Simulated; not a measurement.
# CH6Si (singlet): B3LYP, r2SCANh, wB97X-V over a scan of the distance C1–H5 along a hydrogen transfer, cc-pVDZ

Aim: run CH6Si (singlet) with these functionals over a scan of the distance C1–H5 along a hydrogen transfer, and hold them against the top wave-function level at the same points.

The runs use an electronic-structure code, Gaussian basis; cc-pVDZ, all electrons in the functionals.

To be run: B3LYP, r2SCANh, wB97X-V, at 1.013 Å; 1.090 Å; 1.186 Å; 1.281 Å; 1.377 Å; 1.473 Å; 1.569 Å; 1.665 Å; 1.761 Å.

8 further runs of the same task are left out: 6 that didn't finish, 2 set aside as unsound or not needed.

**1. The geometry**

The geometry derives from fragments relaxed apart (PBE0/def2-TZVP) and kept rigid, so it is no stationary point. A hydrogen atom is moved between rigid fragments.

8 atoms, charge 0, spin multiplicity 1.

Atoms are counted from 1 here; the program's logs count them from 0.

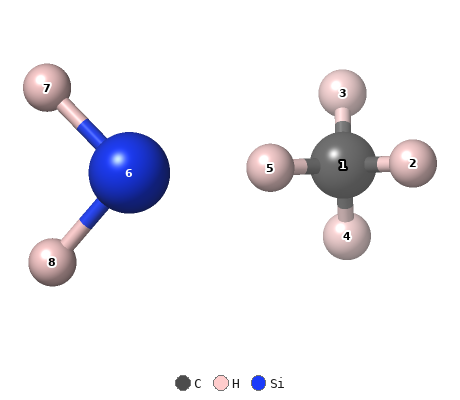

The geometry (carbon dark grey, hydrogen pink, silicon blue); atoms are numbered from 1 in the order of the file.

No dispersion term is added; wB97X-V holds VV10 nonlocal correlation. B3LYP takes the VWN-RPA correlation.

The geometry shown and the zero of energy belong to the point 1.090 Å. The yardstick, UCCSD(T), and other wave-function levels (R restricted, U unrestricted, valence and pair active spaces) come from earlier runs.

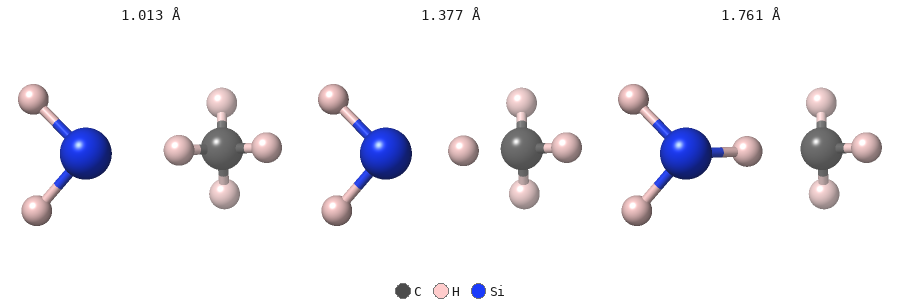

Three points of the scan; sticks are drawn by distance.

**2. B3LYP, 1.013 Å**

in.yaml reads:

```yaml
crystal:
  periodic: [false, false, false]
  atoms:
    - {symbol: C, position_ang: [-2.113205, 0.038195, -0.000001]}
    - {symbol: H, position_ang: [-2.476410, 1.065495, -0.000001]}
    - {symbol: H, position_ang: [-2.476411, -0.475456, 0.889668]}
    - {symbol: H, position_ang: [-2.476410, -0.475456, -0.889669]}
    - {symbol: H, position_ang: [-1.100205, 0.038195, 0.000000]}
    - {symbol: Si, position_ang: [1.087795, 0.038195, 0.000000]}
    - {symbol: H, position_ang: [1.699975, -0.836090, 1.090013]}
    - {symbol: H, position_ang: [1.699976, -0.836089, -1.090012]}
basis:
  gaussian: {orbitals: cc-pVDZ}
magnetization: {spin_polarized: true, initial_magnetization: 0}
hamiltonian: {xc: {name: B3LYP}}
```

On the command line:

```
> dft run in.yaml --threads 1 --pin off --events-out ev --progress --plain --max-ram 2393MiB
```

Output, shortened:

```text
Functional definition: B3LYP
  name "B3LYP"
  cite "Stephens, Devlin, Chabalowski & Frisch, J. Phys. Chem. 98, 11623 (1994) doi:10.1021/j100096a001"
  cite "Becke, Phys. Rev. A 38, 3098 (1988) doi:10.1103/PhysRevA.38.3098"
  cite "Lee, Yang & Parr, Phys. Rev. B 37, 785 (1988) doi:10.1103/PhysRevB.37.785"
  cite "Vosko, Wilk & Nusair, Can. J. Phys. 58, 1200 (1980) doi:10.1139/p80-159"
[...]
572 factors; integrals over basis functions are off by at most 1.2e-3 eV
[...]
mean field -9010.57274325 eV, -331.1324407289 hartree, gradient 1.9e-5 eV, S^2 0.000000; 1 other end points of the search recorded, 0 dependent functions left out
reference -9010.57298806 eV, -331.1324497253 hartree; 13, 13 occupied and 49, 49 virtual orbitals, 572 factors
Total energy: -9010.57298806 eV, -331.1324497253 hartree
```

Run time: 2.7 s. Hardware: 1 thread of Arm Neoverse V2, shared host.

From the report: ⟨S²⟩ of the determinant 0.000 (pure singlet: 0.00).

**3. B3LYP, 1.090 Å**

in.yaml reads:

```yaml
crystal:
  periodic: [false, false, false]
  atoms:
    - {symbol: C, position_ang: [-2.114878, 0.038195, -0.000001]}
    - {symbol: H, position_ang: [-2.478084, 1.065495, -0.000001]}
    - {symbol: H, position_ang: [-2.478084, -0.475456, 0.889668]}
    - {symbol: H, position_ang: [-2.478084, -0.475456, -0.889669]}
    - {symbol: H, position_ang: [-1.025261, 0.038195, 0.000000]}
    - {symbol: Si, position_ang: [1.086122, 0.038195, 0.000000]}
    - {symbol: H, position_ang: [1.698302, -0.836090, 1.090013]}
    - {symbol: H, position_ang: [1.698302, -0.836089, -1.090012]}
basis:
  gaussian: {orbitals: cc-pVDZ}
magnetization: {spin_polarized: true, initial_magnetization: 0}
hamiltonian: {xc: {name: B3LYP}}
```

Same command.

Output, shortened:

```text
Functional definition: B3LYP
  name "B3LYP"
  cite "Stephens, Devlin, Chabalowski & Frisch, J. Phys. Chem. 98, 11623 (1994) doi:10.1021/j100096a001"
  cite "Becke, Phys. Rev. A 38, 3098 (1988) doi:10.1103/PhysRevA.38.3098"
  cite "Lee, Yang & Parr, Phys. Rev. B 37, 785 (1988) doi:10.1103/PhysRevB.37.785"
  cite "Vosko, Wilk & Nusair, Can. J. Phys. 58, 1200 (1980) doi:10.1139/p80-159"
[...]
572 factors; integrals over basis functions are off by at most 1.4e-3 eV
[...]
mean field -9010.71693896 eV, -331.1377398237 hartree, gradient 7.2e-6 eV, S^2 0.000000; 1 other end points of the search recorded, 0 dependent functions left out
reference -9010.71718395 eV, -331.1377488268 hartree; 13, 13 occupied and 49, 49 virtual orbitals, 572 factors
Total energy: -9010.71718395 eV, -331.1377488268 hartree
```

Wall time 3.2 s (1 thread of Arm Neoverse V2, shared host).

From the report: ⟨S²⟩ of the determinant 0.000 (pure singlet: 0.00).

**4. B3LYP, 1.186 Å**

in.yaml reads:

```yaml
crystal:
  periodic: [false, false, false]
  atoms:
    - {symbol: C, position_ang: [-2.116983, 0.038195, -0.000001]}
    - {symbol: H, position_ang: [-2.480189, 1.065495, -0.000001]}
    - {symbol: H, position_ang: [-2.480189, -0.475456, 0.889668]}
    - {symbol: H, position_ang: [-2.480189, -0.475456, -0.889669]}
    - {symbol: H, position_ang: [-0.930983, 0.038195, 0.000000]}
    - {symbol: Si, position_ang: [1.084017, 0.038195, 0.000000]}
    - {symbol: H, position_ang: [1.696197, -0.836090, 1.090013]}
    - {symbol: H, position_ang: [1.696197, -0.836089, -1.090012]}
basis:
  gaussian: {orbitals: cc-pVDZ}
magnetization: {spin_polarized: true, initial_magnetization: 0}
hamiltonian: {xc: {name: B3LYP}}
```

Same command.

Output, shortened:

```text
Functional definition: B3LYP
  name "B3LYP"
  cite "Stephens, Devlin, Chabalowski & Frisch, J. Phys. Chem. 98, 11623 (1994) doi:10.1021/j100096a001"
  cite "Becke, Phys. Rev. A 38, 3098 (1988) doi:10.1103/PhysRevA.38.3098"
  cite "Lee, Yang & Parr, Phys. Rev. B 37, 785 (1988) doi:10.1103/PhysRevB.37.785"
  cite "Vosko, Wilk & Nusair, Can. J. Phys. 58, 1200 (1980) doi:10.1139/p80-159"
[...]
573 factors; integrals over basis functions are off by at most 1.1e-3 eV
[...]
mean field -9010.62550133 eV, -331.1343795524 hartree, gradient 8.2e-6 eV, S^2 0.000000; 1 other end points of the search recorded, 0 dependent functions left out
reference -9010.62574665 eV, -331.1343885677 hartree; 13, 13 occupied and 49, 49 virtual orbitals, 573 factors
Total energy: -9010.62574665 eV, -331.1343885677 hartree
```

Run time: 2.7 s. Hardware: 1 thread of Arm Neoverse V2, shared host.

From the report: ⟨S²⟩ of the determinant 0.000 (pure singlet: 0.00).

From 1.090 Å: +8.8 kJ/mol.

**5. B3LYP, 1.281 Å**

in.yaml reads:

```yaml
crystal:
  periodic: [false, false, false]
  atoms:
    - {symbol: C, position_ang: [-2.119059, 0.038195, -0.000001]}
    - {symbol: H, position_ang: [-2.482264, 1.065495, -0.000001]}
    - {symbol: H, position_ang: [-2.482265, -0.475456, 0.889668]}
    - {symbol: H, position_ang: [-2.482264, -0.475456, -0.889669]}
    - {symbol: H, position_ang: [-0.838059, 0.038195, 0.000000]}
    - {symbol: Si, position_ang: [1.081941, 0.038195, 0.000000]}
    - {symbol: H, position_ang: [1.694121, -0.836090, 1.090013]}
    - {symbol: H, position_ang: [1.694122, -0.836089, -1.090012]}
basis:
  gaussian: {orbitals: cc-pVDZ}
magnetization: {spin_polarized: true, initial_magnetization: 0}
hamiltonian: {xc: {name: B3LYP}}
```

Launched as before.

Output, shortened:

```text
Functional definition: B3LYP
  name "B3LYP"
  cite "Stephens, Devlin, Chabalowski & Frisch, J. Phys. Chem. 98, 11623 (1994) doi:10.1021/j100096a001"
  cite "Becke, Phys. Rev. A 38, 3098 (1988) doi:10.1103/PhysRevA.38.3098"
  cite "Lee, Yang & Parr, Phys. Rev. B 37, 785 (1988) doi:10.1103/PhysRevB.37.785"
  cite "Vosko, Wilk & Nusair, Can. J. Phys. 58, 1200 (1980) doi:10.1139/p80-159"
[...]
574 factors; integrals over basis functions are off by at most 1.3e-3 eV
[...]
mean field -9010.37456174 eV, -331.1251576929 hartree, gradient 2.2e-5 eV, S^2 0.000000; 1 other end points of the search recorded, 0 dependent functions left out
reference -9010.37480740 eV, -331.1251667206 hartree; 13, 13 occupied and 49, 49 virtual orbitals, 574 factors
Total energy: -9010.37480740 eV, -331.1251667206 hartree
```

It took 2.6 s on 1 thread of Arm Neoverse V2, shared host.

From the report: ⟨S²⟩ of the determinant 0.000 (pure singlet: 0.00).

From 1.090 Å: +33.0 kJ/mol.

**6. B3LYP, 1.377 Å**

in.yaml reads:

```yaml
crystal:
  periodic: [false, false, false]
  atoms:
    - {symbol: C, position_ang: [-2.121156, 0.038195, -0.000001]}
    - {symbol: H, position_ang: [-2.484361, 1.065495, -0.000001]}
    - {symbol: H, position_ang: [-2.484362, -0.475456, 0.889668]}
    - {symbol: H, position_ang: [-2.484361, -0.475456, -0.889669]}
    - {symbol: H, position_ang: [-0.744156, 0.038195, 0.000000]}
    - {symbol: Si, position_ang: [1.079844, 0.038195, 0.000000]}
    - {symbol: H, position_ang: [1.692024, -0.836090, 1.090013]}
    - {symbol: H, position_ang: [1.692025, -0.836089, -1.090012]}
basis:
  gaussian: {orbitals: cc-pVDZ}
magnetization: {spin_polarized: true, initial_magnetization: 0}
hamiltonian: {xc: {name: B3LYP}}
```

Same command.

Output, shortened:

```text
Functional definition: B3LYP
  name "B3LYP"
  cite "Stephens, Devlin, Chabalowski & Frisch, J. Phys. Chem. 98, 11623 (1994) doi:10.1021/j100096a001"
  cite "Becke, Phys. Rev. A 38, 3098 (1988) doi:10.1103/PhysRevA.38.3098"
  cite "Lee, Yang & Parr, Phys. Rev. B 37, 785 (1988) doi:10.1103/PhysRevB.37.785"
  cite "Vosko, Wilk & Nusair, Can. J. Phys. 58, 1200 (1980) doi:10.1139/p80-159"
[...]
577 factors; integrals over basis functions are off by at most 1.3e-3 eV
[...]
mean field -9010.05212445 eV, -331.1133083410 hartree, gradient 2.4e-6 eV, S^2 0.000000; 1 other end points of the search recorded, 0 dependent functions left out
reference -9010.05237027 eV, -331.1133173746 hartree; 13, 13 occupied and 49, 49 virtual orbitals, 577 factors
Total energy: -9010.05237027 eV, -331.1133173746 hartree
```

It took 3 s on 1 thread of Arm Neoverse V2, shared host.

From the report: ⟨S²⟩ of the determinant 0.000 (pure singlet: 0.00).

From 1.090 Å: +64.1 kJ/mol.

**7. B3LYP, 1.473 Å**

in.yaml reads:

```yaml
crystal:
  periodic: [false, false, false]
  atoms:
    - {symbol: C, position_ang: [-2.123253, 0.038195, -0.000001]}
    - {symbol: H, position_ang: [-2.486458, 1.065495, -0.000001]}
    - {symbol: H, position_ang: [-2.486459, -0.475456, 0.889668]}
    - {symbol: H, position_ang: [-2.486458, -0.475456, -0.889669]}
    - {symbol: H, position_ang: [-0.650253, 0.038195, 0.000000]}
    - {symbol: Si, position_ang: [1.077747, 0.038195, 0.000000]}
    - {symbol: H, position_ang: [1.689927, -0.836090, 1.090013]}
    - {symbol: H, position_ang: [1.689928, -0.836089, -1.090012]}
basis:
  gaussian: {orbitals: cc-pVDZ}
magnetization: {spin_polarized: true, initial_magnetization: 0}
hamiltonian: {xc: {name: B3LYP}}
```

The command is unchanged.

Output, shortened:

```text
Functional definition: B3LYP
  name "B3LYP"
  cite "Stephens, Devlin, Chabalowski & Frisch, J. Phys. Chem. 98, 11623 (1994) doi:10.1021/j100096a001"
  cite "Becke, Phys. Rev. A 38, 3098 (1988) doi:10.1103/PhysRevA.38.3098"
  cite "Lee, Yang & Parr, Phys. Rev. B 37, 785 (1988) doi:10.1103/PhysRevB.37.785"
  cite "Vosko, Wilk & Nusair, Can. J. Phys. 58, 1200 (1980) doi:10.1139/p80-159"
[...]
577 factors; integrals over basis functions are off by at most 1.2e-3 eV
[...]
mean field -9009.71321361 eV, -331.1008535972 hartree, gradient 1.5e-6 eV, S^2 0.000000; 1 other end points of the search recorded, 0 dependent functions left out
reference -9009.71345926 eV, -331.1008626247 hartree; 13, 13 occupied and 49, 49 virtual orbitals, 577 factors
Total energy: -9009.71345926 eV, -331.1008626247 hartree
```

It took 5.5 s on 1 thread of Arm Neoverse V2, shared host.

From the report: ⟨S²⟩ of the determinant 0.000 (pure singlet: 0.00).

From 1.090 Å: +96.8 kJ/mol.

**8. B3LYP, 1.569 Å**

in.yaml reads:

```yaml
crystal:
  periodic: [false, false, false]
  atoms:
    - {symbol: C, position_ang: [-2.125350, 0.038195, -0.000001]}
    - {symbol: H, position_ang: [-2.488555, 1.065495, -0.000001]}
    - {symbol: H, position_ang: [-2.488556, -0.475456, 0.889668]}
    - {symbol: H, position_ang: [-2.488555, -0.475456, -0.889669]}
    - {symbol: H, position_ang: [-0.556350, 0.038195, 0.000000]}
    - {symbol: Si, position_ang: [1.075650, 0.038195, 0.000000]}
    - {symbol: H, position_ang: [1.687830, -0.836090, 1.090013]}
    - {symbol: H, position_ang: [1.687831, -0.836089, -1.090012]}
basis:
  gaussian: {orbitals: cc-pVDZ}
magnetization: {spin_polarized: true, initial_magnetization: 0}
hamiltonian: {xc: {name: B3LYP}}
```

Same command.

Output, shortened:

```text
Functional definition: B3LYP
  name "B3LYP"
  cite "Stephens, Devlin, Chabalowski & Frisch, J. Phys. Chem. 98, 11623 (1994) doi:10.1021/j100096a001"
  cite "Becke, Phys. Rev. A 38, 3098 (1988) doi:10.1103/PhysRevA.38.3098"
  cite "Lee, Yang & Parr, Phys. Rev. B 37, 785 (1988) doi:10.1103/PhysRevB.37.785"
  cite "Vosko, Wilk & Nusair, Can. J. Phys. 58, 1200 (1980) doi:10.1139/p80-159"
[...]
575 factors; integrals over basis functions are off by at most 1.3e-3 eV
[...]
mean field -9009.40626505 eV, -331.0895734458 hartree, gradient 1.3e-5 eV, S^2 0.289804; 3 other end points of the search recorded, 0 dependent functions left out
reference -9009.40650978 eV, -331.0895824392 hartree; 13, 13 occupied and 49, 49 virtual orbitals, 575 factors
Total energy: -9009.40650978 eV, -331.0895824392 hartree
```

Run time: 4.5 s. Hardware: 1 thread of Arm Neoverse V2, shared host.

From the report: ⟨S²⟩ of the determinant 0.290 (pure singlet: 0.00).

From 1.090 Å: +126.5 kJ/mol.

**9. B3LYP, 1.665 Å**

in.yaml reads:

```yaml
crystal:
  periodic: [false, false, false]
  atoms:
    - {symbol: C, position_ang: [-2.127446, 0.038195, -0.000001]}
    - {symbol: H, position_ang: [-2.490652, 1.065495, -0.000001]}
    - {symbol: H, position_ang: [-2.490652, -0.475456, 0.889668]}
    - {symbol: H, position_ang: [-2.490652, -0.475456, -0.889669]}
    - {symbol: H, position_ang: [-0.462446, 0.038195, 0.000000]}
    - {symbol: Si, position_ang: [1.073554, 0.038195, 0.000000]}
    - {symbol: H, position_ang: [1.685734, -0.836090, 1.090013]}
    - {symbol: H, position_ang: [1.685734, -0.836089, -1.090012]}
basis:
  gaussian: {orbitals: cc-pVDZ}
magnetization: {spin_polarized: true, initial_magnetization: 0}
hamiltonian: {xc: {name: B3LYP}}
```

The command is unchanged.

Output, shortened:

```text
Functional definition: B3LYP
  name "B3LYP"
  cite "Stephens, Devlin, Chabalowski & Frisch, J. Phys. Chem. 98, 11623 (1994) doi:10.1021/j100096a001"
  cite "Becke, Phys. Rev. A 38, 3098 (1988) doi:10.1103/PhysRevA.38.3098"
  cite "Lee, Yang & Parr, Phys. Rev. B 37, 785 (1988) doi:10.1103/PhysRevB.37.785"
  cite "Vosko, Wilk & Nusair, Can. J. Phys. 58, 1200 (1980) doi:10.1139/p80-159"
[...]
577 factors; integrals over basis functions are off by at most 1.2e-3 eV
[...]
mean field -9009.15818841 eV, -331.0804567975 hartree, gradient 1.7e-5 eV, S^2 0.534531; 5 other end points of the search recorded, 0 dependent functions left out
reference -9009.15843265 eV, -331.0804657731 hartree; 13, 13 occupied and 49, 49 virtual orbitals, 577 factors
Total energy: -9009.15843265 eV, -331.0804657731 hartree
```

Run time: 7 s. Hardware: 1 thread of Arm Neoverse V2, shared host.

From the report: ⟨S²⟩ of the determinant 0.535 (pure singlet: 0.00). The determinant is far from a pure spin state, so its energy mixes those of several spin states (harmless only where they are near-degenerate, as at dissociation).

From 1.090 Å: +150.4 kJ/mol.

**10. B3LYP, 1.761 Å**

in.yaml reads:

```yaml
crystal:
  periodic: [false, false, false]
  atoms:
    - {symbol: C, position_ang: [-2.129543, 0.038195, -0.000001]}
    - {symbol: H, position_ang: [-2.492749, 1.065495, -0.000001]}
    - {symbol: H, position_ang: [-2.492749, -0.475456, 0.889668]}
    - {symbol: H, position_ang: [-2.492749, -0.475456, -0.889669]}
    - {symbol: H, position_ang: [-0.368543, 0.038195, 0.000000]}
    - {symbol: Si, position_ang: [1.071457, 0.038195, 0.000000]}
    - {symbol: H, position_ang: [1.683637, -0.836090, 1.090013]}
    - {symbol: H, position_ang: [1.683637, -0.836089, -1.090012]}
basis:
  gaussian: {orbitals: cc-pVDZ}
magnetization: {spin_polarized: true, initial_magnetization: 0}
hamiltonian: {xc: {name: B3LYP}}
```

Launched as before.

Output, shortened:

```text
Functional definition: B3LYP
  name "B3LYP"
  cite "Stephens, Devlin, Chabalowski & Frisch, J. Phys. Chem. 98, 11623 (1994) doi:10.1021/j100096a001"
  cite "Becke, Phys. Rev. A 38, 3098 (1988) doi:10.1103/PhysRevA.38.3098"
  cite "Lee, Yang & Parr, Phys. Rev. B 37, 785 (1988) doi:10.1103/PhysRevB.37.785"
  cite "Vosko, Wilk & Nusair, Can. J. Phys. 58, 1200 (1980) doi:10.1139/p80-159"
[...]
574 factors; integrals over basis functions are off by at most 1.3e-3 eV
[...]
mean field -9008.91165437 eV, -331.0713968384 hartree, gradient 2.9e-5 eV, S^2 0.702525; 3 other end points of the search recorded, 0 dependent functions left out
reference -9008.91189798 eV, -331.0714057909 hartree; 13, 13 occupied and 49, 49 virtual orbitals, 574 factors
Total energy: -9008.91189798 eV, -331.0714057909 hartree
```

Wall time 6.5 s (1 thread of Arm Neoverse V2, shared host).

From the report: ⟨S²⟩ of the determinant 0.703 (pure singlet: 0.00). The determinant is far from a pure spin state, so its energy mixes those of several spin states (harmless only where they are near-degenerate, as at dissociation).

From 1.090 Å: +174.2 kJ/mol.

**11. r2SCANh, 1.013 Å**

in.yaml reads:

```yaml
crystal:
  periodic: [false, false, false]
  atoms:
    - {symbol: C, position_ang: [-2.113205, 0.038195, -0.000001]}
    - {symbol: H, position_ang: [-2.476410, 1.065495, -0.000001]}
    - {symbol: H, position_ang: [-2.476411, -0.475456, 0.889668]}
    - {symbol: H, position_ang: [-2.476410, -0.475456, -0.889669]}
    - {symbol: H, position_ang: [-1.100205, 0.038195, 0.000000]}
    - {symbol: Si, position_ang: [1.087795, 0.038195, 0.000000]}
    - {symbol: H, position_ang: [1.699975, -0.836090, 1.090013]}
    - {symbol: H, position_ang: [1.699976, -0.836089, -1.090012]}
basis:
  gaussian: {orbitals: cc-pVDZ}
magnetization: {spin_polarized: true, initial_magnetization: 0}
hamiltonian: {xc: {name: r2SCANh}}
```

The command is unchanged.

Output, shortened:

```text
Functional definition: r2SCANh
  name "r2SCANh"
  cite "Bursch, Neugebauer, Ehlert & Grimme, J. Chem. Phys. 156, 134105 (2022) doi:10.1063/5.0086040"
  cite "Furness, Kaplan, Ning, Perdew & Sun, J. Phys. Chem. Lett. 11, 8208 (2020) doi:10.1021/acs.jpclett.0c02405"
  cite "Furness, Kaplan, Ning, Perdew & Sun, J. Phys. Chem. Lett. 11, 9248 (2020) doi:10.1021/acs.jpclett.0c03077"
  parent r2scan
[...]
572 factors; integrals over basis functions are off by at most 1.2e-3 eV
[...]
mean field -9007.99771502 eV, -331.0378101869 hartree, gradient 1.6e-5 eV, S^2 0.103374; 3 other end points of the search recorded, 0 dependent functions left out
reference -9007.99772519 eV, -331.0378105605 hartree; 13, 13 occupied and 49, 49 virtual orbitals, 572 factors
Total energy: -9007.99772519 eV, -331.0378105605 hartree
```

Wall time 11 s (1 thread of Arm Neoverse V2, shared host).

From the report: ⟨S²⟩ of the determinant 0.103 (pure singlet: 0.00).

**12. r2SCANh, 1.090 Å**

in.yaml reads:

```yaml
crystal:
  periodic: [false, false, false]
  atoms:
    - {symbol: C, position_ang: [-2.114878, 0.038195, -0.000001]}
    - {symbol: H, position_ang: [-2.478084, 1.065495, -0.000001]}
    - {symbol: H, position_ang: [-2.478084, -0.475456, 0.889668]}
    - {symbol: H, position_ang: [-2.478084, -0.475456, -0.889669]}
    - {symbol: H, position_ang: [-1.025261, 0.038195, 0.000000]}
    - {symbol: Si, position_ang: [1.086122, 0.038195, 0.000000]}
    - {symbol: H, position_ang: [1.698302, -0.836090, 1.090013]}
    - {symbol: H, position_ang: [1.698302, -0.836089, -1.090012]}
basis:
  gaussian: {orbitals: cc-pVDZ}
magnetization: {spin_polarized: true, initial_magnetization: 0}
hamiltonian: {xc: {name: r2SCANh}}
```

The command is unchanged.

Output, shortened:

```text
Functional definition: r2SCANh
  name "r2SCANh"
  cite "Bursch, Neugebauer, Ehlert & Grimme, J. Chem. Phys. 156, 134105 (2022) doi:10.1063/5.0086040"
  cite "Furness, Kaplan, Ning, Perdew & Sun, J. Phys. Chem. Lett. 11, 8208 (2020) doi:10.1021/acs.jpclett.0c02405"
  cite "Furness, Kaplan, Ning, Perdew & Sun, J. Phys. Chem. Lett. 11, 9248 (2020) doi:10.1021/acs.jpclett.0c03077"
  parent r2scan
[...]
572 factors; integrals over basis functions are off by at most 1.4e-3 eV
[...]
mean field -9008.14656454 eV, -331.0432803056 hartree, gradient 8.7e-6 eV, S^2 0.081669; 3 other end points of the search recorded, 0 dependent functions left out
reference -9008.14657467 eV, -331.0432806780 hartree; 13, 13 occupied and 49, 49 virtual orbitals, 572 factors
Total energy: -9008.14657467 eV, -331.0432806780 hartree
```

Run time: 13 s. Hardware: 1 thread of Arm Neoverse V2, shared host.

From the report: ⟨S²⟩ of the determinant 0.082 (pure singlet: 0.00).

**13. r2SCANh, 1.186 Å**

in.yaml reads:

```yaml
crystal:
  periodic: [false, false, false]
  atoms:
    - {symbol: C, position_ang: [-2.116983, 0.038195, -0.000001]}
    - {symbol: H, position_ang: [-2.480189, 1.065495, -0.000001]}
    - {symbol: H, position_ang: [-2.480189, -0.475456, 0.889668]}
    - {symbol: H, position_ang: [-2.480189, -0.475456, -0.889669]}
    - {symbol: H, position_ang: [-0.930983, 0.038195, 0.000000]}
    - {symbol: Si, position_ang: [1.084017, 0.038195, 0.000000]}
    - {symbol: H, position_ang: [1.696197, -0.836090, 1.090013]}
    - {symbol: H, position_ang: [1.696197, -0.836089, -1.090012]}
basis:
  gaussian: {orbitals: cc-pVDZ}
magnetization: {spin_polarized: true, initial_magnetization: 0}
hamiltonian: {xc: {name: r2SCANh}}
```

The command is unchanged.

Output, shortened:

```text
Functional definition: r2SCANh
  name "r2SCANh"
  cite "Bursch, Neugebauer, Ehlert & Grimme, J. Chem. Phys. 156, 134105 (2022) doi:10.1063/5.0086040"
  cite "Furness, Kaplan, Ning, Perdew & Sun, J. Phys. Chem. Lett. 11, 8208 (2020) doi:10.1021/acs.jpclett.0c02405"
  cite "Furness, Kaplan, Ning, Perdew & Sun, J. Phys. Chem. Lett. 11, 9248 (2020) doi:10.1021/acs.jpclett.0c03077"
  parent r2scan
[...]
573 factors; integrals over basis functions are off by at most 1.1e-3 eV
[...]
mean field -9008.06360630 eV, -331.0402316468 hartree, gradient 2.5e-6 eV, S^2 0.061809; 3 other end points of the search recorded, 0 dependent functions left out
reference -9008.06361639 eV, -331.0402320176 hartree; 13, 13 occupied and 49, 49 virtual orbitals, 573 factors
Total energy: -9008.06361639 eV, -331.0402320176 hartree
```

It took 13 s on 1 thread of Arm Neoverse V2, shared host.

From the report: ⟨S²⟩ of the determinant 0.062 (pure singlet: 0.00).

From 1.090 Å: +8.0 kJ/mol.

(Continued in part 2 of 3.)
